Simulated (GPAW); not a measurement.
# The Li K absorption edge of Li₂NH: what the core hole does

Li₂NH, trigonal, space group R3m (No. 160), a = 3.603 Å and c = 9.097 Å. The nearest neighbours of the Li atom in question are four N at 2.07 to 2.29 Å, three H at 2.08 Å and three Li at 2.40 Å. GPAW gave the spectrum, with LDA and dipole transitions into the empty bands. Each line is drawn as a Gaussian of 0.9 eV full width that widens to 3.5 eV at 25 eV.

Both curves are for the same site and scaled to the same mean over the first 20 eV, so a change of the whole doesn't show. Each counts energy from its own lowest empty level, which the hole pulls down as well. On this axis features above it can thus move up, and out of the first few eV.

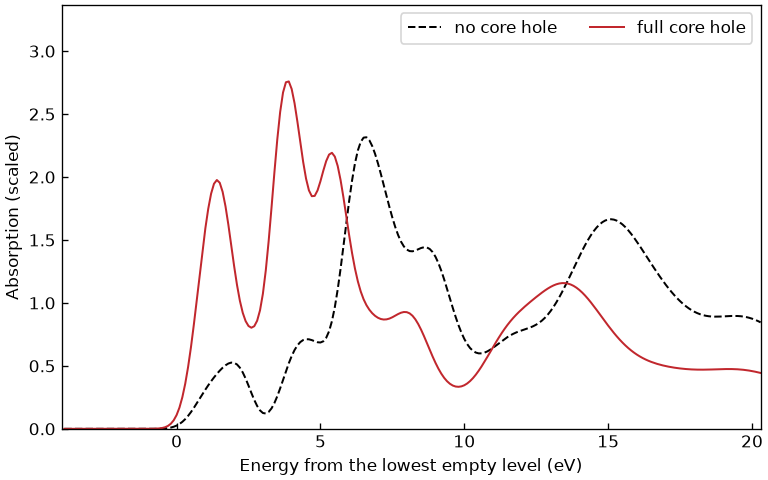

With the hole, the first 6 eV of the scaled curve hold 3.3 times the weight that they hold without it. Point by point the curves differ by up to 83 % of the greatest height. One expects this: the hole pulls the empty states of its own atom down. The holes repeat every 7.2 Å, close enough that they may still act on each other. Part of the fall towards the end of the range may be lost weight, since the method's partial waves grow incomplete there. The crystal has two inequivalent Li sites; this is the curve of one of them, while a measurement adds them all. The run says nothing on whether this crystal structure is the stable one.

Unless a measurement is named, the values are calculated.

What the underlying runs cost (GPAW, LDA, Li2HN, cutoff 500 eV), all on 4 MPI ranks of Arm Neoverse V2, shared host:

| run | atoms | k-mesh | spectrum's k-mesh | empty bands | core hole | wall time |
| --- | --- | --- | --- | --- | --- | --- |
| SCF | 4 | 8×8×8 | – | – | – | 5.7 s |
| core-level spectrum | 4 | 8×8×8 | 8×8×8 | 24 | – | 58 s |
| core-level spectrum | 32 | 4×4×4 | 5×5×5 | 165 | FCH | 7.6 min |
